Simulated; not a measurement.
# C₄H₄Se: one molecule under many settings

Aim: run C₄H₄Se under a spread of inputs, and see what each costs and gives.

Method: the settings change from run to run; program: unnamed code, Gaussian basis.

## Step 1: The molecule

An earlier PBE0-D4 in a triple-zeta def2 set relaxation fixed the geometry.

9 atoms, charge 0, spin multiplicity 1.

Atoms are counted from 1 here; the program's logs count them from 0.

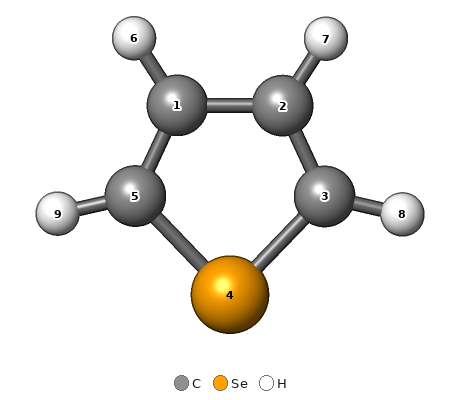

The geometry (carbon grey, selenium orange, hydrogen white); atoms are numbered from 1 in the order of the file.

## Step 2: BLYP/def2-TZVP

Set apart from the defaults: charge +1, multiplicity 2, a point charge of 0.50 e beside it.

File in.yaml:

```yaml
crystal:
  periodic: [false, false, false]
  atoms:
    - {symbol: C, position_ang: [0.171683, 0.961230, 0.118320]}
    - {symbol: C, position_ang: [0.974192, -0.194328, -0.095643]}
    - {symbol: C, position_ang: [0.280888, -1.356105, -0.205394]}
    - {symbol: Se, position_ang: [-1.540768, -1.075159, -0.038945]}
    - {symbol: C, position_ang: [-1.163237, 0.723316, 0.180199]}
    - {symbol: H, position_ang: [0.589886, 1.954772, 0.224683]}
    - {symbol: H, position_ang: [2.054355, -0.153958, -0.165998]}
    - {symbol: H, position_ang: [0.676167, -2.347105, -0.368305]}
    - {symbol: H, position_ang: [-1.954567, 1.440939, 0.334085]}
basis:
  gaussian: {orbitals: def2-TZVP, point_charges: [{charge: 0.50, position_ang: [5.262, -0.373, -0.540]}]}
total_charge: 1
magnetization: {spin_polarized: true, initial_magnetization: 1}
hamiltonian: {xc: {name: BLYP}}
output: {forces: true}
```

Command:

```sh
> dft run in.yaml --threads 4 --pin off --events-out ev --progress --plain --max-ram 10444MiB
```

Standard output, cut to the lines that bear on the results:

```text
Functional definition: BLYP
  name "BLYP"
  cite "Becke, Phys. Rev. A 38, 3098 (1988) doi:10.1103/PhysRevA.38.3098"
  cite "Lee, Yang & Parr, Phys. Rev. B 37, 785 (1988) doi:10.1103/PhysRevB.37.785"
[...]
1283 factors; their error is unknown
[...]
mean field -69552.89803023 eV, -2556.0218579634 hartree, gradient 9.3e-6 eV, S^2 0.756872; 3 other end points of the search recorded, 0 dependent functions left out
[...]
reference -69552.89835814 eV, -2556.0218700140 hartree; 31, 30 occupied and 165, 166 virtual orbitals, 1283 factors
Total energy: -69552.89835814 eV, -2556.0218700140 hartree
Atom 0 at     0.171683     0.961230     0.118320 Å, force     3.228832     0.040922    -0.218609 eV/Å
Atom 1 at     0.974192    -0.194328    -0.095643 Å, force     0.900703     1.302979     0.111150 eV/Å
Atom 2 at     0.280888    -1.356105    -0.205394 Å, force     0.976153    -0.595514    -0.149870 eV/Å
Atom 3 at    -1.540768    -1.075159    -0.038945 Å, force    -2.580733     0.204296     0.211197 eV/Å
Atom 4 at    -1.163237     0.723316     0.180199 Å, force    -2.861536    -1.166725     0.041213 eV/Å
Atom 5 at     0.589886     1.954772     0.224683 Å, force     0.111215     0.213120     0.021087 eV/Å
Atom 6 at     2.054355    -0.153958    -0.165998 Å, force     0.081547     0.074408     0.009571 eV/Å
Atom 7 at     0.676167    -2.347105    -0.368305 Å, force     0.117073    -0.260172    -0.042815 eV/Å
Atom 8 at    -1.954567     1.440939     0.334085 Å, force    -0.207456     0.191639     0.040948 eV/Å
Dipole moment:     0.233776     0.324727     0.029855 e Å
```

Wall time 12 s (4 threads of Arm Neoverse V1, shared host); peak memory 0.54 GiB.

Largest force 3.236 eV/Å, ⟨S²⟩ 0.757.

## Step 3: revPBE0/def2-mTZVPP

Set apart from the defaults: D3(BJ) with three-body dispersion.

in.yaml, as its differences from that of step 2:

```diff
@@ -13,6 +13,4 @@
 basis:
-  gaussian: {orbitals: def2-TZVP, point_charges: [{charge: 0.50, position_ang: [5.262, -0.373, -0.540]}]}
-total_charge: 1
-magnetization: {spin_polarized: true, initial_magnetization: 1}
-hamiltonian: {xc: {name: BLYP}}
+  gaussian: {orbitals: def2-mTZVPP}
+hamiltonian: {xc: {name: revPBE0}, dispersion: d3bjatm}
 output: {forces: true}
```

The command is unchanged.

Standard output, cut to the lines that bear on the results:

```text
Functional definition: revPBE0
  name "revPBE0"
  cite "Zhang & Yang, Phys. Rev. Lett. 80, 890 (1998) doi:10.1103/PhysRevLett.80.890"
  cite "Adamo & Barone, J. Chem. Phys. 110, 6158 (1999) doi:10.1063/1.478522"
  cite "Perdew, Burke & Ernzerhof, Phys. Rev. Lett. 77, 3865 (1996) doi:10.1103/PhysRevLett.77.3865"
[...]
1224 factors; integrals over basis functions are off by at most 1.2e-3 eV
[...]
mean field -69557.15118525 eV, -2556.1781585275 hartree, gradient 4.9e-6 eV, S^2 0.000000; 0 other end points of the search recorded, 0 dependent functions left out
[...]
reference -69557.15121678 eV, -2556.1781596860 hartree; 31, 31 occupied and 101, 101 virtual orbitals, 1224 factors
Total energy: -69557.68961369 eV, -2556.1979454078 hartree
Atom 0 at     0.171683     0.961230     0.118320 Å, force     0.086609     0.216737     0.026863 eV/Å
Atom 1 at     0.974192    -0.194328    -0.095643 Å, force     0.234254     0.004293    -0.017030 eV/Å
Atom 2 at     0.280888    -1.356105    -0.205394 Å, force     0.135762    -0.165142    -0.032090 eV/Å
Atom 3 at    -1.540768    -1.075159    -0.038945 Å, force    -0.370827    -0.256073    -0.007873 eV/Å
Atom 4 at    -1.163237     0.723316     0.180199 Å, force    -0.107353     0.185059     0.031000 eV/Å
Atom 5 at     0.589886     1.954772     0.224683 Å, force     0.008832     0.011892     0.000516 eV/Å
Atom 6 at     2.054355    -0.153958    -0.165998 Å, force     0.014221     0.004156    -0.000707 eV/Å
Atom 7 at     0.676167    -2.347105    -0.368305 Å, force     0.013776    -0.021379    -0.004089 eV/Å
Atom 8 at    -1.954567     1.440939     0.334085 Å, force    -0.015273     0.020456     0.003409 eV/Å
Dipole moment:     0.067166     0.046331     0.001696 e Å
```

Wall time 2.4 s (4 threads of Arm Neoverse V1, shared host).

Largest force 0.451 eV/Å, dipole 0.39 D.

## Step 4: r2SCAN/def2-mTZVPP

Set apart from the defaults: D3(BJ) with three-body dispersion.

in.yaml, as its differences from that of step 3:

```diff
@@ -14,3 +14,3 @@
   gaussian: {orbitals: def2-mTZVPP}
-hamiltonian: {xc: {name: revPBE0}, dispersion: d3bjatm}
+hamiltonian: {xc: {name: r2SCAN}, dispersion: d3bjatm}
 output: {forces: true}
```

Launched as before.

Standard output, cut to the lines that bear on the results:

```text
Functional definition: r2SCAN
  name "r2SCAN"
  cite "Furness, Kaplan, Ning, Perdew & Sun, J. Phys. Chem. Lett. 11, 8208 (2020) doi:10.1021/acs.jpclett.0c02405"
  cite "Furness, Kaplan, Ning, Perdew & Sun, J. Phys. Chem. Lett. 11, 9248 (2020) doi:10.1021/acs.jpclett.0c03077"
  parent r2scan
[...]
1338 factors; their error is unknown
[...]
mean field -69560.57964208 eV, -2556.3041519921 hartree, gradient 1.0e-5 eV, S^2 0.000000; 0 other end points of the search recorded, 0 dependent functions left out
[...]
reference -69560.57965137 eV, -2556.3041523335 hartree; 31, 31 occupied and 101, 101 virtual orbitals, 1338 factors
Total energy: -69560.64372133 eV, -2556.3065068610 hartree
Atom 0 at     0.171683     0.961230     0.118320 Å, force     0.255208     0.101858    -0.000796 eV/Å
Atom 1 at     0.974192    -0.194328    -0.095643 Å, force     0.185730     0.202049     0.013391 eV/Å
Atom 2 at     0.280888    -1.356105    -0.205394 Å, force     0.164129    -0.281265    -0.049951 eV/Å
Atom 3 at    -1.540768    -1.075159    -0.038945 Å, force    -0.414750    -0.286385    -0.008908 eV/Å
Atom 4 at    -1.163237     0.723316     0.180199 Å, force    -0.206399     0.252397     0.047238 eV/Å
Atom 5 at     0.589886     1.954772     0.224683 Å, force     0.012753     0.034089     0.003325 eV/Å
Atom 6 at     2.054355    -0.153958    -0.165998 Å, force     0.036448    -0.000005    -0.002848 eV/Å
Atom 7 at     0.676167    -2.347105    -0.368305 Å, force     0.003651    -0.040474    -0.005982 eV/Å
Atom 8 at    -1.954567     1.440939     0.334085 Å, force    -0.036769     0.017734     0.004530 eV/Å
Dipole moment:     0.066499     0.045870     0.001680 e Å
```

Wall time 3 s (4 threads of Arm Neoverse V1, shared host).

Largest force 0.504 eV/Å, dipole 0.39 D.

## Step 5: wB97/def2-mTZVPP

Options: charge -1, multiplicity 2, restricted open-shell orbitals, the search for lower states set to off.

in.yaml, as its differences from that of step 4:

```diff
@@ -14,3 +14,6 @@
   gaussian: {orbitals: def2-mTZVPP}
-hamiltonian: {xc: {name: r2SCAN}, dispersion: d3bjatm}
+total_charge: -1
+magnetization: {spin_polarized: false, initial_magnetization: 1}
+hamiltonian: {xc: {name: wB97}}
+scf: {lower_state_search: off}
 output: {forces: true}
```

Same command.

Standard output, cut to the lines that bear on the results:

```text
Functional definition: wB97
  name "wB97"
  cite "Chai & Head-Gordon, J. Chem. Phys. 128, 084106 (2008) doi:10.1063/1.2834918"
  cite "Becke, J. Chem. Phys. 107, 8554 (1997) doi:10.1063/1.475007"
[...]
  # The coefficients of nought are those of the uniform gas.
[...]
      + integral(e_c_pw_opposite_spin*poly(b97_u_opposite, 1, cos1, cos2, cos3, cos4))
[...]
1338 factors; their error is unknown
372 factors; integrals over basis functions are off by at most 1.7e-5 eV
[...]
mean field -69564.94030947 eV, -2556.4644035629 hartree, gradient 4.5e-6 eV, S^2 0.750000; 0 other end points of the search recorded, 0 dependent functions left out
[...]
reference -69564.94030163 eV, -2556.4644032747 hartree; 32, 31 occupied and 100, 101 virtual orbitals, 1338 factors
Total energy: -69564.94030163 eV, -2556.4644032747 hartree
Atom 0 at     0.171683     0.961230     0.118320 Å, force     2.665934    -0.481748    -0.251663 eV/Å
Atom 1 at     0.974192    -0.194328    -0.095643 Å, force     0.486247     2.656912     0.327116 eV/Å
Atom 2 at     0.280888    -1.356105    -0.205394 Å, force     0.050063    -2.128458    -0.293566 eV/Å
Atom 3 at    -1.540768    -1.075159    -0.038945 Å, force    -1.495451    -1.031964    -0.035604 eV/Å
Atom 4 at    -1.163237     0.723316     0.180199 Å, force    -1.980873     0.796009     0.247853 eV/Å
Atom 5 at     0.589886     1.954772     0.224683 Å, force     0.121846     0.140340     0.010276 eV/Å
Atom 6 at     2.054355    -0.153958    -0.165998 Å, force     0.174641     0.064348    -0.003708 eV/Å
Atom 7 at     0.676167    -2.347105    -0.368305 Å, force     0.039736    -0.081070    -0.013857 eV/Å
Atom 8 at    -1.954567     1.440939     0.334085 Å, force    -0.062143     0.065630     0.013152 eV/Å
Dipole moment:    -0.240786    -0.166181    -0.005622 e Å
Checks for a lower state left out: stability, starts, cluster_reference, orbital_swaps, neighbouring_geometries, increment
```

It took 5 s on 4 threads of Arm Neoverse V1, shared host.

Largest force 2.721 eV/Å.

## Step 6: wB97M-V/def2-mTZVPP

Set apart from the defaults: atoms shaken by 0.08 Å.

File in.yaml:

```yaml
crystal:
  periodic: [false, false, false]
  atoms:
    - {symbol: C, position_ang: [0.063445, 0.853751, -0.044057]}
    - {symbol: C, position_ang: [0.908495, -0.176864, -0.209532]}
    - {symbol: C, position_ang: [0.233212, -1.351235, -0.159496]}
    - {symbol: Se, position_ang: [-1.674846, -1.108721, 0.066883]}
    - {symbol: C, position_ang: [-1.187976, 0.755518, 0.113940]}
    - {symbol: H, position_ang: [0.651872, 2.059087, 0.243538]}
    - {symbol: H, position_ang: [2.053933, -0.127685, -0.195753]}
    - {symbol: H, position_ang: [0.653324, -2.283854, -0.345875]}
    - {symbol: H, position_ang: [-1.979102, 1.548226, 0.386045]}
basis:
  gaussian: {orbitals: def2-mTZVPP}
hamiltonian: {xc: {name: wB97M-V}}
output: {forces: true}
```

The command is unchanged.

Standard output, cut to the lines that bear on the results:

```text
Functional definition: wB97M-V
  name "wB97M-V"
  cite "Mardirossian & Head-Gordon, J. Chem. Phys. 144, 214110 (2016) doi:10.1063/1.4952647"
  cite "Becke, J. Chem. Phys. 107, 8554 (1997) doi:10.1063/1.475007"
  cite "Vydrov & Van Voorhis, J. Chem. Phys. 133, 244103 (2010) doi:10.1063/1.3521275"
  # Of w^i u^j: cxij and so on, Table III.
[...]
  gx(w, u) = 1 - cx + cx01*u + cx10*w
  gss(w, u) = css00 + css04*u^4 + css10*w + css20*w^2 + css43*w^4*u^3
  gos(w, u) = cos00 + cos10*w + (cos20 + cos21*u)*w^2 + (cos60 + cos61*u)*w^6
[...]
      + integral(e_c_pw_mod_opposite_spin*gos(b97_w_opposite, b97_u_opposite)) + vv10(b, c)
1219 factors; integrals over basis functions are off by at most 1.4e-3 eV
276 factors; integrals over basis functions are off by at most 8.6e-6 eV
[...]
Total energy: -69556.11770348 eV, -2556.1401787730 hartree
Atom 0 at     0.063445     0.853751    -0.044057 Å, force     5.444131     9.161962     1.514799 eV/Å
Atom 1 at     0.908495    -0.176864    -0.209532 Å, force     3.022448    -3.622582     0.147088 eV/Å
Atom 2 at     0.233212    -1.351235    -0.159496 Å, force    -1.216137     0.843916    -0.215702 eV/Å
Atom 3 at    -1.674846    -1.108721     0.066883 Å, force     1.680057     0.619508    -0.299721 eV/Å
Atom 4 at    -1.187976     0.755518     0.113940 Å, force    -6.940568    -0.188516     1.128339 eV/Å
Atom 5 at     0.651872     2.059087     0.243538 Å, force    -2.044166    -3.708599    -1.273864 eV/Å
Atom 6 at     2.053933    -0.127685    -0.195753 Å, force    -2.007058     0.023171    -0.335408 eV/Å
Atom 7 at     0.653324    -2.283854    -0.345875 Å, force     0.445516    -1.638902    -0.050040 eV/Å
Atom 8 at    -1.979102     1.548226     0.386045 Å, force     1.615778    -1.489956    -0.615491 eV/Å
Dipole moment:     0.093270     0.030155     0.060660 e Å
```

It took 7 s on 4 threads of Arm Neoverse V1, shared host.

Largest force 10.765 eV/Å, dipole 0.55 D.

[end of part 1 of 2]
